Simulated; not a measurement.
## Single-point calculation, with input and output: AlCr2B2

- system: AlCr2B2 (Cmmm, 5 atoms in the cell)
- method: DFT, PBE, plane waves, PAW, spin-polarised

The structure derives from an entry of the Crystallography Open Database.

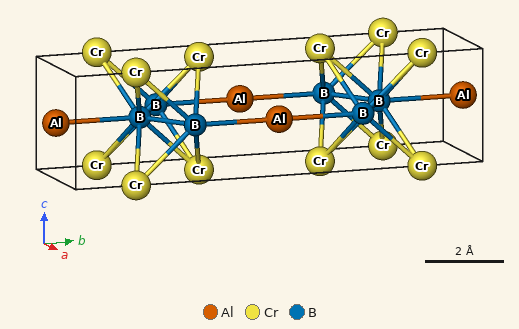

**Figure 1.** The structure as given in the input (ball-and-stick view of the cell 2 times as large as that of the calculation, set on its symmetry axes, seen slightly off an axis). An atom can appear more than once, as a periodic image. Near neighbours in the periodic cell (some may lie outside the picture): Al has 2 B at 2.29 Å; Cr has 6 B at 2.18 to 2.19 Å; B has 1 Al at 2.29 Å, 2 B at 1.76 Å and 6 Cr at 2.18 to 2.19 Å.

The input:
```yaml
crystal:
  lattice:
    - [1.467956435066, -5.560950376228, -1.487504008795e-19]
    - [1.467956435066, 5.560950376228, 1.487504008795e-19]
    - [-7.854051578742e-35, 7.98850478407e-20, 2.950056714606]
  atoms:
    - { symbol: Al, position: [0.5, 0.5, 0.5] }
    - { symbol: Cr, position: [0.85140542152, 0.14859457848, 3.585888893001e-19], spin: 2.0 }
    - { symbol: Cr, position: [0.14859457848, 0.85140542152, -3.585888893001e-19], spin: 2.0 }
    - { symbol: B, position: [0.7060142987376, 0.2939857012624, 0.5] }
    - { symbol: B, position: [0.2939857012624, 0.7060142987376, 0.5] }
basis:
  ecutwfc: 420
  ecutrho_ratio: 4
kpoints:
  mp_grid: { grid: [8, 8, 8] }
hamiltonian:
  xc: pbe
scf:
  occupations: { method: gaussian, width: 0.05 }
  eigensolver: { kind: davidson }
output:
  forces: true
  stress: true
magnetization:
  spin_polarized: true
accuracy: low
```

Hardware: 4 threads of Arm Neoverse V1, 24 GiB of memory available, shared host.

Run as:
```bash
dft run input.yaml --threads 4 --pin off --max-ram 8192MiB --backend cpu --events-out ev --progress --plain --runs-dir out
```

Log:
```
Engine: dft, aarch64-unknown-linux-gnu
Pseudopotentials: kind: paw
Pseudopotential: Al, paw, valence charge 3, recommended cutoff 420 eV (normal), Al.paw
Pseudopotential: Cr, paw, valence charge 14, recommended cutoff 420 eV (normal), Cr.paw
Pseudopotential: B, paw, valence charge 3, recommended cutoff 420 eV (normal), B.paw
Functional definition: PBE
  parameter kappa = 0.804
  parameter beta = 0.06672455060314922
  exchange = pbe_x(kappa = kappa, mu = beta*pi^2/3)
  correlation = pbe_c(beta = beta)
Crystal: 5 atoms, lattice volume = 48.164 Å³
Basis set: ecut = 420 eV, 919 PW (Γ), exchange–correlation on 80×80×40 points (8 copies of the dense FFT grid, shifted against one another)
Bands: 26, of which v1, the nominal top of the filled ones, is band 19 counted from 1 (18 counted from 0)
Symmetry: 8 space group operations
Space group: Cmmm (ITA 65), of the structure as read, at distance tolerance 3.6e-5 Å
Magnetic group: BNS 65.481 (UNI 579), of the structure as read, at distance tolerance 3.6e-5 Å
k-points: 105 of 512
Non-local potential: Al, projectors of the file, l = 0: 2, l = 1: 2, l = 2: 1
Non-local potential: Cr, projectors of the file, l = 0: 3, l = 1: 2, l = 2: 3, l = 3: 1
Non-local potential: B, projectors of the file, l = 0: 2, l = 1: 2, l = 2: 1
PAW form: soft (Blöchl's): semilocal exchange-correlation on the pseudo side does not see the compensation charge
PAW one-centre angular grid: Al, 110 points (default); XC on 64 Gauss nodes
PAW one-centre angular grid: Cr, 590 points (default); XC on 64 Gauss nodes
PAW one-centre angular grid: B, 110 points (default); XC on 64 Gauss nodes
Initial density: superposition of atomic densities (chi_scale 0.1, normalization cell)
Starting moments: Σ|m| = 4 μB on 2 of 5 sites
Initial wavefunctions: pseudopotential atomic-orbital guess
Functional: x = pbe(κ = 0.804, μ = 0.2195149727645171), c = pbe(β = 0.06672455060314922)
iter 1 solved again at ethr=9.73e-2 eV; its pass at ethr=1.00e-1 eV (dr2=3.60e1 eV) is discarded
SCF iter   1: F=—  HF=-7616.898648 eV  |F-HF|=—  |Δ(HF+E_count)|=         —  Δρ=2.09e-1 (↑2.09e-1 ↓6.35e-2)  dr2=3.58e1  dr2_m=3.91e0  M=0.450 μB ∫|m|=0.709 μB  β_m=0.30  ethr=9.73e-2  ⟨swp⟩=2.0  Hψ=27253  notcnv=0
Mixer restart at iter 1: flushing history
preconditioner: auto → Kerker (q_TF=auto, 2.611 Å⁻¹)  [metal: Δε(μ)=0.002 eV  Ē_g=8.373 eV  σ=0.050 eV  W_gap=0.03  n_scr=14 (ndim 8)  ℏωp=24.5 eV  f_vac=0.000  D(μ)=2.74/eV (n_scr^D=30)]
spin=Collinear: Kerker preconditioning applied to the charge; magnetization (m = ρ↑ − ρ↓) channel mixes plain (no charge-response kernel on spin).
SCF iter   2: F=—  HF=-7609.445118 eV  |F-HF|=—  |Δ(HF+E_count)|=    7.45e0  Δρ=1.16e-1 (↑1.16e-1 ↓4.49e-2)  dr2=9.14e0  dr2_m=2.09e0  M=0.403 μB ∫|m|=0.565 μB  β_m=0.45  ethr=9.68e-2  ⟨swp⟩=3.2  Hψ=11742  notcnv=0  defer=4
iter 3 solved again at ethr=1.72e-3 eV; its pass at ethr=2.47e-2 eV (dr2=6.36e-1 eV) is discarded
SCF iter   3: F=—  HF=-7606.721285 eV  |F-HF|=—  |Δ(HF+E_count)|=    2.72e0  Δρ=4.07e-2 (↑2.52e-2 ↓4.07e-2)  dr2=6.31e-1  dr2_m=3.78e-1  M=0.187 μB ∫|m|=0.322 μB  β_m=0.66  ethr=1.72e-3  ⟨swp⟩=2.2  Hψ=25560  notcnv=0  defer=4
SCF iter   4: F=—  HF=-7607.166217 eV  |F-HF|=—  |Δ(HF+E_count)|=   4.45e-1  Δρ=1.04e-2 (↑5.21e-3 ↓1.04e-2)  dr2=1.26e-1  dr2_m=1.94e-2  M=0.064 μB ∫|m|=0.137 μB  β_m=0.79  ethr=1.71e-3  ⟨swp⟩=3.9  Hψ=14380  notcnv=0  defer=22
SCF iter   5: F=—  HF=-7607.153458 eV  |F-HF|=—  |Δ(HF+E_count)|=   1.28e-2  Δρ=2.10e-3 (↑2.10e-3 ↓1.96e-3)  dr2=1.43e-2  dr2_m=6.62e-4  M=0.018 μB ∫|m|=0.039 μB  β_m=0.89  ethr=3.40e-4  ⟨swp⟩=4.1  Hψ=13286  notcnv=0  defer=29
SCF iter   6: F=—  HF=-7607.153045 eV  |F-HF|=—  |Δ(HF+E_count)|=   4.12e-4  Δρ=1.90e-3 (↑1.90e-3 ↓1.83e-3)  dr2=6.50e-3  dr2_m=4.61e-6  M=0.002 μB ∫|m|=0.005 μB  β_m=0.95  ethr=3.86e-5  ⟨swp⟩=3.9  Hψ=14100  notcnv=0  defer=20
SCF iter   7: F=—  HF=-7607.154030 eV  |F-HF|=—  |Δ(HF+E_count)|=   9.84e-4  Δρ=2.28e-4 (↑1.31e-4 ↓2.28e-4)  dr2=3.93e-5  dr2_m=5.69e-6  M=0.002 μB ∫|m|=0.004 μB  β_m=0.97  ethr=1.76e-5  ⟨swp⟩=3.7  Hψ=12742  notcnv=0  defer=14
SCF iter   8: F=—  HF=-7607.154058 eV  |F-HF|=—  |Δ(HF+E_count)|=   2.84e-5  Δρ=9.11e-5 (↑9.11e-5 ↓5.39e-5)  dr2=1.05e-5  dr2_m=2.79e-7  M=0.000 μB ∫|m|=0.001 μB  β_m=0.99  ethr=1.06e-7  ⟨swp⟩=4.2  Hψ=13939  notcnv=0  defer=2
SCF iter   9: F=—  HF=-7607.154056 eV  |F-HF|=—  |Δ(HF+E_count)|=   2.32e-6  Δρ=1.57e-5 (↑1.57e-5 ↓1.15e-5)  dr2=1.98e-7  dr2_m=5.83e-8  M=0.000 μB ∫|m|=0.000 μB  β_m=0.99  ethr=2.84e-8  ⟨swp⟩=3.1  Hψ=10293  notcnv=0  defer=1
SCF iter  10: F=—  HF=-7607.154056 eV  |F-HF|=—  |Δ(HF+E_count)|=   1.51e-8  Δρ=2.81e-6 (↑2.56e-6 ↓2.81e-6)  dr2=1.11e-8  dr2_m=2.01e-9  M=0.000 μB ∫|m|=0.000 μB  β_m=1.00  ethr=5.35e-10  ⟨swp⟩=4.2  Hψ=12570  notcnv=0
SCF iter  11: F=—  HF=-7607.154056 eV  |F-HF|=—  |Δ(HF+E_count)|=   1.91e-9  Δρ=7.49e-7 (↑7.49e-7 ↓5.06e-7)  dr2=3.06e-10  dr2_m=8.81e-11  M=0.000 μB ∫|m|=0.000 μB  β_m=0.96  ethr=3.00e-11  ⟨swp⟩=3.1  Hψ=12091  notcnv=0
SCF iter  12: F=-7607.154056 eV  HF=-7607.154056 eV  |F-HF|=8.09e-11  |Δ(HF+E_count)|=  1.46e-11  Δρ=2.96e-7 (↑2.96e-7 ↓1.74e-7)  dr2=9.74e-11  dr2_m=5.02e-12  M=0.000 μB ∫|m|=0.000 μB  ethr=1.00e-12  ⟨swp⟩=3.5  Hψ=12553  notcnv=0
SCF 1 converged in 12 iterations: F = -7607.154056 eV  dr2 = 9.74e-11
  Residual-converged pass: ⟨swp⟩=1.1  Hψ=5482  notcnv=0  max |occ|·‖R‖ = 6.7e-6 eV (tolerance 6.7e-6 eV)  dr2=9.74e-11  dr2_m=5.02e-12  dr2_onsite=1.81e-11  max |Δocc| = 4.6e-13
  greatest PAW one-centre occupation: 1.000 electrons in one spin orbital (limit 2), on the Cr atom at site 2 (counted from 0), in its partial waves of l = 0
```

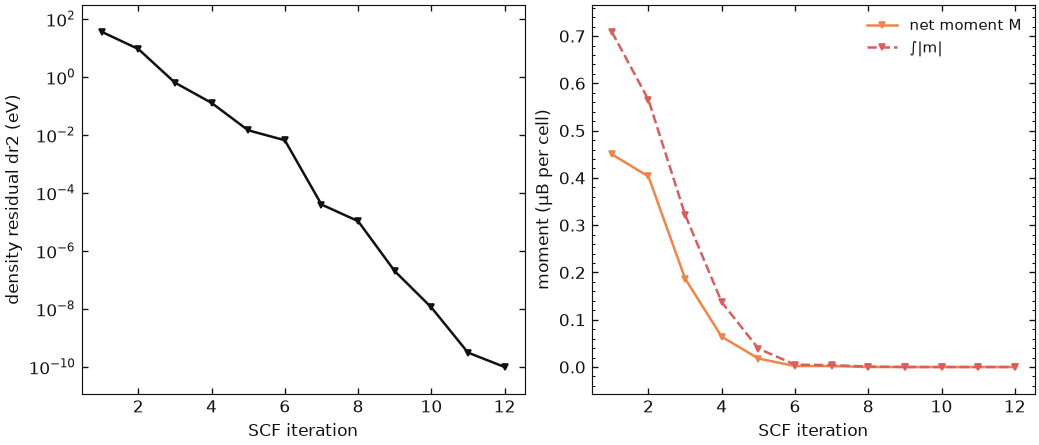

**Figure 2.** Convergence of the self-consistent field: density residual dr2 and magnetic moment against the SCF iteration. The residual falls at every step. The net moment goes from 0.5 to 0.0 μB per cell, and ∫|m| falls to zero.

```
WARN: the starting moments were not kept: the SCF closed with an absolute magnetisation of 7.5e-6 μB, where they sum to 4 μB in size (2 sites). That is at most 0.1 of that sum. Measured as dr2_m measures the in/out step, that magnetisation stands 1.9e-11 eV from none, at or under the dr2_threshold of 1.0e-7 eV: it is no larger than a step whose dr2_m would equal this threshold. The system may hold no moment; this SCF shows only that its start led to no more than that. To try another start: raise the starting moments (crystal.atoms[].spin, magnetization.per_species, magnetization.initial_magnetization, or on a non-collinear deck that types none of these the spinor_matrix: blocks that start its atoms; where the total moment is fixed, keep their sum and leave initial_magnetization as it is; typed ones take the place of any that the run laid by itself, positive ones on a crystal's lanthanoids without a Hubbard term where scf.initial_density.shell_occupations: [] is typed) or, if the notice of its spin-set hold's release reads "site moments contracting" or "site moments show no strong build", lengthen the hold (scf.mixing.spin_hold: { on: { confirm: 4 } }). Each may lead to a state that holds a moment. A second SCF, from the converged charge density, with the starting moments and any scf.initial_density.shell_occupations laid on it anew, would have followed, and was not run: the deck does not ask for one (magnetization.retry_lost_moments is false, the default). To let it run, set magnetization.retry_lost_moments: true and run the deck again, where that key's refused combinations let it; where memory then withholds it, that run's warning says so.
SCF converged after 12 iterations
Magnetization: 0.0000 μB (18.5000 up, 18.5000 down)
Absolute magnetization: 0.0000 μB (∫|ρ↑−ρ↓|, with the PAW one-centre terms)
Spin contamination: 0.0000 ħ² per cell (⟨S²⟩ above its minimum at these occupations)
Per-site moments (μB) at R_I (Å): [(-1.1175975339068967e-7, 0.9451491159603935), (2.526633473761159e-6, 0.8979278638477388), (2.5266334737611598e-6, 0.8979278638477388), (-3.8695776203629833e-7, 0.727706666667489), (-3.8695776203629817e-7, 0.727706666667489)]
Free energy (F): -7607.154056 eV
Harris-Foulkes:  -7607.154056 eV  (|F-HF|=8.09e-11)
Internal energy: -7607.152227 eV  (E = F + TS)
E sigma→0 (E₀):  -7607.153141 eV
Entropy (-TS):   -0.001829 eV (-0.366 meV/atom)
Fermi energy:    15.045289 eV
--- Per-component energies (eV) ---
  E_band       = -329.499875
  E_kinetic    = 815.784540
  E_local      = -3495.472134  (includes V_loc(G=0)·N_el)
  E_nonlocal   = 189.421269
  E_hartree    = 1558.748903
  E_xc         = -387.721644
  E_vxc        = -467.516229  (∫ρ·V_xc dr)
  E_paw        = -3015.409910  (= ΣΔE_a)
  E_vpaw       = -489.216466  (= ΣTr[D̂ρ^β])
  E_aug_tail   = 0.000709  (compensation charges beyond the density's cutoff)
  E_ewald      = -3272.503960
  E_smearing   = -0.001829  (= −TS)
  E_closure    = 0.000000  (closes the sum)
  Σ components = -7607.154056   (vs F -7607.154056, Δ=0.00e0)
--- Forces (eV/Å), atoms counted from 1 ---
  atom   1  Al     0.00000000     0.00000000     0.00000000
  atom   2  Cr    -0.00000000    -0.00445285    -0.00000000
  atom   3  Cr     0.00000000     0.00445285     0.00000000
  atom   4  B     -0.00000000     0.00429712    -0.00000000
  atom   5  B      0.00000000    -0.00429712     0.00000000
  max |Σ_I F_I| component: 1.39e-17 eV/Å
--- Stress (GPa, compression-positive) ---
       -3.772430       0.000000       0.000000
        0.000000      -3.776721       0.000000
        0.000000       0.000000      -3.829186
  P = ⅓ Tr σ = -3.7928 GPa (-37.928 kbar)
```

Key numbers:

```tsv
quantity	value
outcome	converged
space group (tolerance 0.01 Å)	Cmmm (65)
electrons treated	37
free energy	−7607.1541 eV
Fermi energy	15.045 eV
net moment of the cell	0.00 μB
integrated absolute moment	0.00 μB
pressure	−3.79 GPa
largest force (length of the vector)	0.004 eV/Å
wall time	7.9 s (CPU time 30 s)
peak memory	0.46 GiB
```

Settings chosen away from the usual ones: scf.eigensolver.kind = "davidson", accuracy = "low". These settings are looser than, or depart from, a standard set-up, so the numbers are not reference values for this system. Warnings of the run: some starting moments were not kept. The input asks for low accuracy.
